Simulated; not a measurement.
Geometry relaxation of Hf₁₈N₁₁F (part 1 of 3)

System: Hf₁₈N₁₁F (defect cell, 30 atoms in the cell).
Method: DFT PBE, scalar-relativistic, plane waves, PAW, spin-polarised.

The structure derives from a Materials Project entry.

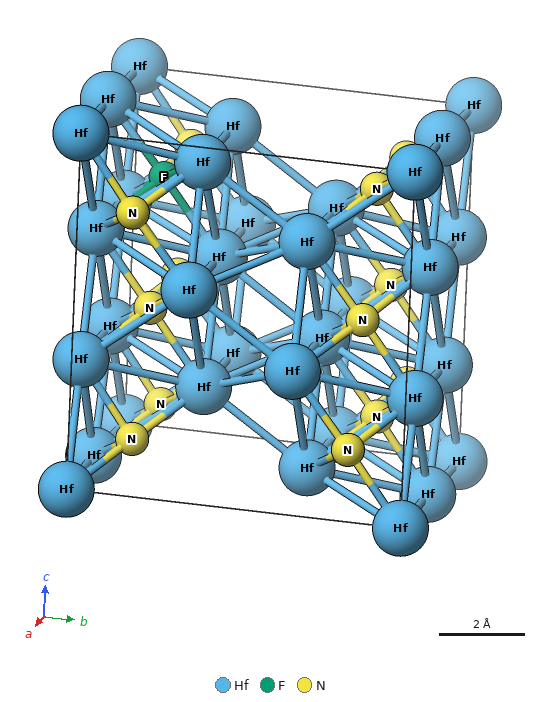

Figure 1. The structure as given in the input (ball-and-stick view of the cell of the calculation, seen slightly off an axis). An atom can appear more than once, as a periodic image.

Input:
```yaml
crystal:
  lattice:
    - [6.397704, 0.0, 0.0]
    - [-1.599426, -0.923429, -7.754843]
    - [-1.599426, 8.310861, -1.0e-06]
  atoms:
    - { symbol: Hf, position: [0.350485, 0.661745, 0.740194] }
    - { symbol: Hf, position: [0.017151, 0.661743, 0.40686] }
    - { symbol: Hf, position: [0.683818, 0.661744, 0.073527] }
    - { symbol: Hf, position: [0.850485, 0.661745, 0.740194] }
    - { symbol: Hf, position: [0.517151, 0.661743, 0.40686] }
    - { symbol: Hf, position: [0.183818, 0.661744, 0.073527] }
    - { symbol: Hf, position: [0.8153650275, 0.3352122447, 0.9202884252], spin: 0.5 }
    - { symbol: Hf, position: [0.4799847377, 0.340338906, 0.5921463666], spin: 0.5 }
    - { symbol: Hf, position: [0.149515, 0.338255, 0.259806] }
    - { symbol: Hf, position: [0.3126936868, 0.3373662488, 0.9272100937], spin: 0.5 }
    - { symbol: Hf, position: [0.982849, 0.338257, 0.59314] }
    - { symbol: Hf, position: [0.649515, 0.338255, 0.259806] }
    - { symbol: Hf, position: [0.0, 0.0, 0.0] }
    - { symbol: Hf, position: [0.6666700646, 0.0010308983, 0.6703331443], spin: 0.5 }
    - { symbol: Hf, position: [0.333333, 0.999999, 0.333333] }
    - { symbol: Hf, position: [0.5033789587, -0.005416858, 0.0016639612], spin: 0.5 }
    - { symbol: Hf, position: [0.1621520563, -0.002344228, 0.6602247517], spin: 0.5 }
    - { symbol: Hf, position: [0.833333, 0.999999, 0.333333] }
    - { symbol: F, position: [0.4961858519, 0.1691651505, 0.8021895674], spin: 0.5 }
    - { symbol: "N", position: [0.1556948385, 0.1654494262, 0.4627171549] }
    - { symbol: "N", position: [0.8189301843, 0.1597715668, 0.1249493998] }
    - { symbol: "N", position: [0.9913142677, 0.1627040169, 0.7929854813] }
    - { symbol: "N", position: [0.6558080452, 0.1710677395, 0.4637849309] }
    - { symbol: "N", position: [0.3229795307, 0.1578418664, 0.1293501058] }
    - { symbol: "N", position: [0.6733103126, 0.8337909297, 0.8739634683] }
    - { symbol: "N", position: [0.3436546273, 0.8333893534, 0.542106609] }
    - { symbol: "N", position: [0.00993, 0.835748, 0.203972] }
    - { symbol: "N", position: [0.1755707544, 0.8347877915, 0.8685465324] }
    - { symbol: "N", position: [0.843263, 0.835747, 0.537305] }
    - { symbol: "N", position: [0.50993, 0.835748, 0.203972] }
magnetization:
  spin_polarized: true
basis:
  ecutwfc: 420
  fft_grid_basis: typed
kpoints:
  mp_grid: { grid: [2, 2, 2] }
hamiltonian:
  xc: pbe
  pseudopotentials: { kind: paw }
scf:
  occupations: { method: gaussian, width: 0.05 }
output:
  forces: true
  stress: false
  eigenvalues: false
  bader: false
  write_density: false
  volumetric_format: npy
  populations: true
relax:
  adjacent_minimum: "off"
  max_steps: 30
  f_tol: 0.05
```

Run as:
```bash
dft run input.yaml --threads 4 --pin off --max-ram 10240MiB --backend cpu --events-out ev --progress --plain --runs-dir out
```

Log:
```
settings of this run that can trade accuracy for cost: output.eigenvalues: false. Do not mix this run's numbers with those of runs without the same settings; the input reference describes each key
Engine: dft, x86_64-unknown-linux-gnu
Pseudopotentials: kind: paw
Pseudopotential: Hf, paw, valence charge 26, recommended cutoff 420 eV (normal), Hf.paw
Pseudopotential: F, paw, valence charge 7, recommended cutoff 420 eV (normal), F.paw
Pseudopotential: N, paw, valence charge 5, recommended cutoff 420 eV (normal), N.paw
Functional definition: PBE
  parameter kappa = 0.804
  parameter beta = 0.06672455060314922
  exchange = pbe_x(kappa = kappa, mu = beta*pi^2/3)
  correlation = pbe_c(beta = beta)
Crystal: 30 atoms, lattice volume = 412.328 Å³
Basis set: ecut = 420 eV, 8073 PW (Γ), exchange–correlation on 90×108×120 points (8 copies of the dense FFT grid, shifted against one another)
Bands: 321, of which v1, the nominal top of the filled ones, is band 265 counted from 1 (264 counted from 0)
Symmetry: 1 space group operations
Space group: P1 (ITA 1), of the structure as read, at distance tolerance 7.4e-5 Å
Magnetic group: BNS 1.1 (UNI 1), of the structure as read, at distance tolerance 7.4e-5 Å
k-points: 8
Non-local potential: Hf, projectors of the file, l = 0: 3, l = 1: 2, l = 2: 2, l = 3: 3
Non-local potential: F, projectors of the file, l = 0: 2, l = 1: 2, l = 2: 1
Non-local potential: N, projectors of the file, l = 0: 2, l = 1: 2, l = 2: 1
PAW form: soft (Blöchl's): semilocal exchange-correlation on the pseudo side does not see the compensation charge
PAW one-centre angular grid: Hf, 590 points (default); XC on 64 Gauss nodes
PAW one-centre angular grid: F, 110 points (default); XC on 64 Gauss nodes
PAW one-centre angular grid: N, 110 points (default); XC on 64 Gauss nodes
Initial density: superposition of atomic densities (chi_scale 0.1, normalization cell, long waves 15 % of neutral atoms (reshape's long-wave potential 1.15 eV rms, cloud 2.46 Å wide))
Starting moments: Σ|m| = 3.5 μB on 7 of 30 sites
Initial wavefunctions: pseudopotential atomic-orbital guess
Functional: x = pbe(κ = 0.804, μ = 0.2195149727645171), c = pbe(β = 0.06672455060314922)
SCF iter   1: F=—  HF=-288094.955435 eV  |F-HF|=—  |Δ(HF+E_count)|=         —  Δρ=1.05e-1 (↑1.05e-1 ↓9.13e-2)  dr2=4.75e2  dr2_m=3.43e-1  M=0.240 μB ∫|m|=0.923 μB  β_m=0.30  ethr=3.10e-3  ⟨swp⟩=5.2  Hψ=14868  notcnv=0  defer=202
Mixer restart at iter 1: flushing history
preconditioner: auto → Kerker (q_TF=auto, 2.845 Å⁻¹)  [metal: Δε(μ)=0.034 eV  Ē_g=17.707 eV  σ=0.050 eV  W_gap=0.36  n_scr=160 (ndim 8)  ℏωp=40.6 eV  f_vac=0.000  D(μ)=6.16/eV (n_scr^D=30)]
spin=Collinear: Kerker preconditioning applied to the charge; magnetization (m = ρ↑ − ρ↓) channel mixes plain (no charge-response kernel on spin).
SCF iter   2: F=—  HF=-288090.640925 eV  |F-HF|=—  |Δ(HF+E_count)|=    4.31e0  Δρ=4.90e-2 (↑4.90e-2 ↓4.03e-2)  dr2=2.46e2  dr2_m=1.83e-1  M=0.254 μB ∫|m|=0.759 μB  β_m=0.43  ethr=3.10e-3  ⟨swp⟩=4.0  Hψ=12726  notcnv=0  defer=784
preconditioner: auto → Resta (q_TF=auto, 2.845 Å⁻¹)  ε∞=6.3  [insulator: Δε(μ)=0.051 eV  Ē_g=17.716 eV  σ=0.050 eV  W_gap=0.53  n_scr=160 (ndim 8)  ℏωp=40.6 eV  f_vac=0.000  D(μ)=6.43/eV (n_scr^D=32)  ε∞_Penn≈6.3]
spin=Collinear: Resta preconditioning applied to the charge; magnetization (m = ρ↑ − ρ↓) channel mixes plain (no charge-response kernel on spin).
SCF iter   3: F=—  HF=-288057.493668 eV  |F-HF|=—  |Δ(HF+E_count)|=    3.31e1  Δρ=1.91e-2 (↑1.91e-2 ↓1.88e-2)  dr2=3.08e1  dr2_m=4.39e-2  M=0.229 μB ∫|m|=0.488 μB  β_m=0.54  ethr=3.10e-3  ⟨swp⟩=4.3  Hψ=10238  notcnv=0  defer=778
SCF iter   4: F=—  HF=-288053.623967 eV  |F-HF|=—  |Δ(HF+E_count)|=    3.87e0  Δρ=1.02e-2 (↑9.26e-3 ↓1.02e-2)  dr2=2.02e0  dr2_m=3.11e-3  M=0.060 μB ∫|m|=0.240 μB  β_m=0.69  ethr=3.10e-3  ⟨swp⟩=5.6  Hψ=9731  notcnv=0  defer=790
SCF iter   5: F=—  HF=-288054.536036 eV  |F-HF|=—  |Δ(HF+E_count)|=   9.12e-1  Δρ=4.71e-3 (↑4.60e-3 ↓4.71e-3)  dr2=5.66e-1  dr2_m=8.26e-4  M=0.035 μB ∫|m|=0.131 μB  β_m=0.65  ethr=3.81e-4  ⟨swp⟩=4.0  Hψ=10303  notcnv=0  defer=792
SCF iter   6: F=—  HF=-288054.446911 eV  |F-HF|=—  |Δ(HF+E_count)|=   8.91e-2  Δρ=1.68e-3 (↑1.68e-3 ↓1.67e-3)  dr2=1.50e-1  dr2_m=1.91e-4  M=0.020 μB ∫|m|=0.073 μB  β_m=0.68  ethr=1.07e-4  ⟨swp⟩=3.5  Hψ=9644  notcnv=0  defer=791
SCF iter   7: F=—  HF=-288054.435570 eV  |F-HF|=—  |Δ(HF+E_count)|=         —  Δρ=7.01e-4 (↑6.53e-4 ↓7.01e-4)  dr2=1.06e-2  dr2_m=2.33e-5  M=0.004 μB ∫|m|=0.028 μB  β_m=0.68  ethr=2.82e-5  ⟨swp⟩=2.1  Hψ=8815  notcnv=0  defer=790
Mixer restart at iter 7: flushing history
SCF iter   8: F=—  HF=-288054.438898 eV  |F-HF|=—  |Δ(HF+E_count)|=   3.33e-3  Δρ=5.61e-4 (↑5.61e-4 ↓5.50e-4)  dr2=1.01e-2  dr2_m=7.63e-6  M=0.002 μB ∫|m|=0.017 μB  β_m=0.57  ethr=2.00e-6  ⟨swp⟩=3.0  Hψ=9604  notcnv=0  defer=790
SCF iter   9: F=—  HF=-288054.436567 eV  |F-HF|=—  |Δ(HF+E_count)|=   2.33e-3  Δρ=2.53e-4 (↑2.44e-4 ↓2.53e-4)  dr2=1.14e-3  dr2_m=5.16e-6  M=0.002 μB ∫|m|=0.014 μB  β_m=0.78  ethr=1.91e-6  ⟨swp⟩=2.1  Hψ=9303  notcnv=0  defer=790
SCF iter  10: F=—  HF=-288054.437210 eV  |F-HF|=—  |Δ(HF+E_count)|=   6.43e-4  Δρ=1.24e-4 (↑1.21e-4 ↓1.24e-4)  dr2=2.93e-4  dr2_m=4.18e-7  M=0.001 μB ∫|m|=0.004 μB  β_m=0.70  ethr=2.15e-7  ⟨swp⟩=2.4  Hψ=9661  notcnv=0  defer=790
SCF iter  11: F=—  HF=-288054.437159 eV  |F-HF|=—  |Δ(HF+E_count)|=   5.06e-5  Δρ=3.07e-5 (↑3.00e-5 ↓3.07e-5)  dr2=4.89e-5  dr2_m=1.09e-7  M=0.000 μB ∫|m|=0.002 μB  β_m=0.70  ethr=5.53e-8  ⟨swp⟩=2.2  Hψ=8292  notcnv=0  defer=790
SCF iter  12: F=-288054.437184 eV  HF=-288054.437197 eV  |F-HF|=1.33e-5  |Δ(HF+E_count)|=   3.77e-5  Δρ=2.25e-5 (↑2.19e-5 ↓2.25e-5)  dr2=1.84e-5  dr2_m=7.33e-8  M=0.000 μB ∫|m|=0.002 μB  ethr=9.22e-9  ⟨swp⟩=3.1  Hψ=19820  notcnv=0
WARN: the starting moments were not kept: the SCF closed with an absolute magnetisation of 2.0e-3 μB, where they sum to 3.5 μB in size (7 sites). That is at most 0.1 of that sum. Measured as dr2_m measures the in/out step, that magnetisation stands 5.7e-8 eV from none, at or under the dr2_threshold of 6.3e-5 eV: it is no larger than a step whose dr2_m would equal this threshold. The system may hold no moment; this SCF shows only that its start led to no more than that. To try another start: raise the starting moments (crystal.atoms[].spin, magnetization.per_species, magnetization.initial_magnetization, or on a non-collinear deck that types none of these the spinor_matrix: blocks that start its atoms; where the total moment is fixed, keep their sum and leave initial_magnetization as it is; typed ones take the place of any that the run laid by itself, positive ones on a crystal's lanthanoids without a Hubbard term where scf.initial_density.shell_occupations: [] is typed) or, if the notice of its spin-set hold's release reads "site moments contracting" or "site moments show no strong build", lengthen the hold (scf.mixing.spin_hold: { on: { confirm: 4 } }). Each may lead to a state that holds a moment. A second SCF, from the converged charge density, with the starting moments and any scf.initial_density.shell_occupations laid on it anew, would have followed, and was not run: the deck does not ask for one (magnetization.retry_lost_moments is false, the default). To let it run, set magnetization.retry_lost_moments: true and run the deck again, where that key's refused combinations let it; where memory then withholds it, that run's warning says so.
SCF 1 converged in 12 iterations: F = -288054.437184 eV  dr2 = 1.84e-5
  greatest PAW one-centre occupation: 0.998 electrons in one spin orbital (limit 2), on the Hf atom at site 11 (counted from 0), in its partial waves of l = 0
relax step   1: F+E_penalty+E_count = -288054.43718369 eV  Δ(F+E_penalty+E_count) = +0.000e0 eV  max|allowed force component| = 1.886e0 eV/Å  Δτ_max = 0.0000 Å  (12 SCF iters, dr2 threshold 6.25e-5 eV, accepted)
Initial density: handed on by an earlier stage of this run
Starting moments: Σ|m| = 3.5 μB on 7 of 30 sites; this step starts from the density that it was given
Initial wavefunctions: those handed on with the density
iter 1 solved again at ethr=4.90e-4 eV; its pass at ethr=3.10e-3 eV (dr2=2.60e0 eV) is discarded
SCF iter   1: F=—  HF=-288055.642142 eV  |F-HF|=—  |Δ(HF+E_count)|=         —  Δρ=9.92e-3 (↑9.92e-3 ↓8.72e-3)  dr2=2.57e0  dr2_m=1.01e-1  M=-0.008 μB ∫|m|=0.109 μB  β_m=0.30  ethr=4.90e-4  ⟨swp⟩=1.1  Hψ=19409  notcnv=0  defer=592
preconditioner: auto → Kerker (q_TF=auto, 2.845 Å⁻¹)  [metal: Δε(μ)=0.048 eV  Ē_g=17.921 eV  σ=0.050 eV  W_gap=0.50  n_scr=160 (ndim 8)  ℏωp=40.6 eV  f_vac=0.000  D(μ)=6.23/eV (n_scr^D=32)]
spin=Collinear: Kerker preconditioning applied to the charge; magnetization (m = ρ↑ − ρ↓) channel mixes plain (no charge-response kernel on spin).
SCF iter   2: F=—  HF=-288055.524013 eV  |F-HF|=—  |Δ(HF+E_count)|=   1.18e-1  Δρ=7.32e-3 (↑7.32e-3 ↓6.58e-3)  dr2=1.71e0  dr2_m=5.38e-2  M=-0.006 μB ∫|m|=0.083 μB  β_m=0.65  ethr=4.85e-4  ⟨swp⟩=1.1  Hψ=5138  notcnv=0  defer=676
preconditioner: auto → Resta (q_TF=auto, 2.845 Å⁻¹)  ε∞=6.1  [insulator: Δε(μ)=0.055 eV  Ē_g=17.923 eV  σ=0.050 eV  W_gap=0.56  n_scr=160 (ndim 8)  ℏωp=40.6 eV  f_vac=0.000  D(μ)=5.90/eV (n_scr^D=26)  ε∞_Penn≈6.1]
spin=Collinear: Resta preconditioning applied to the charge; magnetization (m = ρ↑ − ρ↓) channel mixes plain (no charge-response kernel on spin).
SCF iter   3: F=—  HF=-288055.252104 eV  |F-HF|=—  |Δ(HF+E_count)|=   2.72e-1  Δρ=1.37e-3 (↑1.34e-3 ↓1.37e-3)  dr2=3.71e-2  dr2_m=5.83e-4  M=0.000 μB ∫|m|=0.016 μB  β_m=0.60  ethr=3.22e-4  ⟨swp⟩=2.2  Hψ=8208  notcnv=0  defer=786
SCF iter   4: F=—  HF=-288055.250317 eV  |F-HF|=—  |Δ(HF+E_count)|=   1.79e-3  Δρ=8.28e-4 (↑8.16e-4 ↓8.28e-4)  dr2=1.32e-2  dr2_m=3.21e-4  M=0.000 μB ∫|m|=0.007 μB  β_m=0.65  ethr=7.00e-6  ⟨swp⟩=3.0  Hψ=9351  notcnv=0  defer=786
SCF iter   5: F=—  HF=-288055.253738 eV  |F-HF|=—  |Δ(HF+E_count)|=   3.42e-3  Δρ=3.12e-4 (↑2.99e-4 ↓3.12e-4)  dr2=2.65e-3  dr2_m=6.87e-6  M=-0.000 μB ∫|m|=0.002 μB  β_m=0.67  ethr=2.50e-6  ⟨swp⟩=2.0  Hψ=8389  notcnv=0  defer=786
SCF iter   6: F=—  HF=-288055.252694 eV  |F-HF|=—  |Δ(HF+E_count)|=   1.04e-3  Δρ=1.10e-4 (↑1.10e-4 ↓1.05e-4)  dr2=3.95e-4  dr2_m=9.22e-7  M=-0.000 μB ∫|m|=0.001 μB  β_m=0.65  ethr=4.99e-7  ⟨swp⟩=2.0  Hψ=9116  notcnv=0  defer=786
SCF iter   7: F=—  HF=-288055.252773 eV  |F-HF|=—  |Δ(HF+E_count)|=   7.93e-5  Δρ=4.45e-5 (↑4.45e-5 ↓4.45e-5)  dr2=6.47e-5  dr2_m=5.57e-8  M=-0.000 μB ∫|m|=0.000 μB  β_m=0.80  ethr=7.45e-8  ⟨swp⟩=2.0  Hψ=9280  notcnv=0  defer=786
SCF iter   8: F=-288055.252793 eV  HF=-288055.252835 eV  |F-HF|=4.25e-5  |Δ(HF+E_count)|=   6.18e-5  Δρ=2.99e-5 (↑2.95e-5 ↓2.99e-5)  dr2=3.89e-5  dr2_m=3.59e-8  M=0.000 μB ∫|m|=0.000 μB  ethr=1.22e-8  ⟨swp⟩=3.0  Hψ=18600  notcnv=0
the starting moments were not kept: the SCF closed with an absolute magnetisation of 1.5e-4 μB, where they sum to 3.5 μB in size (7 sites). That is at most 0.1 of that sum. Measured as dr2_m measures the in/out step, that magnetisation stands 8.4e-10 eV from none, at or under the dr2_threshold of 1.0e-4 eV: it is no larger than a step whose dr2_m would equal this threshold.
SCF 2 converged in 8 iterations: F = -288055.252793 eV  dr2 = 3.89e-5
relax step   2: F+E_penalty+E_count = -288055.25279263 eV  Δ(F+E_penalty+E_count) = -8.156e-1 eV  max|allowed force component| = 9.769e-1 eV/Å  Δτ_max = 0.1948 Å  (8 SCF iters, dr2 threshold 1.00e-4 eV, accepted)
iter 1 solved again at ethr=4.15e-4 eV; its pass at ethr=3.10e-3 eV (dr2=2.20e0 eV) is discarded
SCF iter   1: F=—  HF=-288056.029153 eV  |F-HF|=—  |Δ(HF+E_count)|=         —  Δρ=1.35e-2 (↑1.35e-2 ↓7.74e-3)  dr2=2.20e0  dr2_m=7.29e-2  M=-0.002 μB ∫|m|=0.072 μB  β_m=0.30  ethr=4.15e-4  ⟨swp⟩=1.0  Hψ=18263  notcnv=0  defer=391
preconditioner: auto → Resta (q_TF=auto, 2.845 Å⁻¹)  ε∞=6.1  [insulator: Δε(μ)=0.050 eV  Ē_g=17.936 eV  σ=0.050 eV  W_gap=0.52  n_scr=160 (ndim 8)  ℏωp=40.6 eV  f_vac=0.000  D(μ)=4.82/eV (n_scr^D=22)  ε∞_Penn≈6.1]
spin=Collinear: Resta preconditioning applied to the charge; magnetization (m = ρ↑ − ρ↓) channel mixes plain (no charge-response kernel on spin).
SCF iter   2: F=—  HF=-288055.703077 eV  |F-HF|=—  |Δ(HF+E_count)|=   3.26e-1  Δρ=9.25e-3 (↑9.25e-3 ↓5.12e-3)  dr2=1.05e0  dr2_m=3.91e-2  M=-0.001 μB ∫|m|=0.053 μB  β_m=0.62  ethr=4.15e-4  ⟨swp⟩=2.0  Hψ=7224  notcnv=0  defer=792
SCF iter   3: F=—  HF=-288055.376526 eV  |F-HF|=—  |Δ(HF+E_count)|=   3.27e-1  Δρ=1.22e-3 (↑1.22e-3 ↓1.11e-3)  dr2=2.69e-2  dr2_m=5.32e-4  M=0.000 μB ∫|m|=0.009 μB  β_m=0.63  ethr=1.99e-4  ⟨swp⟩=2.9  Hψ=8371  notcnv=0  defer=792
SCF iter   4: F=—  HF=-288055.380868 eV  |F-HF|=—  |Δ(HF+E_count)|=   4.34e-3  Δρ=6.08e-4 (↑5.84e-4 ↓6.08e-4)  dr2=8.25e-3  dr2_m=1.79e-5  M=0.000 μB ∫|m|=0.003 μB  β_m=0.66  ethr=5.07e-6  ⟨swp⟩=2.0  Hψ=8664  notcnv=0  defer=792
SCF iter   5: F=—  HF=-288055.387414 eV  |F-HF|=—  |Δ(HF+E_count)|=   6.55e-3  Δρ=3.38e-4 (↑3.29e-4 ↓3.38e-4)  dr2=4.71e-3  dr2_m=3.21e-6  M=0.000 μB ∫|m|=0.001 μB  β_m=0.79  ethr=1.56e-6  ⟨swp⟩=2.0  Hψ=9136  notcnv=0  defer=792
SCF iter   6: F=—  HF=-288055.388961 eV  |F-HF|=—  |Δ(HF+E_count)|=   1.55e-3  Δρ=2.50e-4 (↑2.50e-4 ↓2.47e-4)  dr2=1.44e-3  dr2_m=1.77e-7  M=0.000 μB ∫|m|=0.001 μB  β_m=0.77  ethr=8.89e-7  ⟨swp⟩=2.0  Hψ=8924  notcnv=0  defer=792
SCF iter   7: F=—  HF=-288055.388524 eV  |F-HF|=—  |Δ(HF+E_count)|=   4.38e-4  Δρ=7.59e-5 (↑7.59e-5 ↓7.57e-5)  dr2=1.66e-4  dr2_m=4.25e-8  M=0.000 μB ∫|m|=0.000 μB  β_m=0.72  ethr=2.71e-7  ⟨swp⟩=2.1  Hψ=8290  notcnv=0  defer=791
SCF iter   8: F=—  HF=-288055.388600 eV  |F-HF|=—  |Δ(HF+E_count)|=   7.61e-5  Δρ=3.91e-5 (↑3.91e-5 ↓3.89e-5)  dr2=7.76e-5  dr2_m=4.84e-9  M=0.000 μB ∫|m|=0.000 μB  β_m=0.79  ethr=3.13e-8  ⟨swp⟩=2.1  Hψ=9500  notcnv=0  defer=790
SCF iter   9: F=—  HF=-288055.388660 eV  |F-HF|=—  |Δ(HF+E_count)|=   5.98e-5  Δρ=1.65e-5 (↑1.65e-5 ↓1.63e-5)  dr2=1.38e-5  dr2_m=6.06e-9  M=0.000 μB ∫|m|=0.000 μB  β_m=0.74  ethr=1.46e-8  ⟨swp⟩=2.0  Hψ=9036  notcnv=0  defer=790
SCF iter  10: F=-288055.388657 eV  HF=-288055.388665 eV  |F-HF|=8.08e-6  |Δ(HF+E_count)|=   5.75e-6  Δρ=1.23e-5 (↑1.23e-5 ↓1.23e-5)  dr2=8.44e-6  dr2_m=4.01e-9  M=0.000 μB ∫|m|=0.000 μB  ethr=2.60e-9  ⟨swp⟩=2.5  Hψ=16894  notcnv=0
the starting moments were not kept: the SCF closed with an absolute magnetisation of 4.5e-5 μB, where they sum to 3.5 μB in size (7 sites). That is at most 0.1 of that sum. Measured as dr2_m measures the in/out step, that magnetisation stands 6.4e-11 eV from none, at or under the dr2_threshold of 6.0e-5 eV: it is no larger than a step whose dr2_m would equal this threshold.
SCF 3 converged in 10 iterations: F = -288055.388657 eV  dr2 = 8.44e-6
```

Timing: a run of the calculation behind this (30 atoms in its input) took 4.9 min of wall time on 4 threads of Intel Xeon Platinum 8259CL (Skylake/Cascade Lake), with a peak memory of 3.6 GiB. The host was shared with other jobs. The program was a development build.
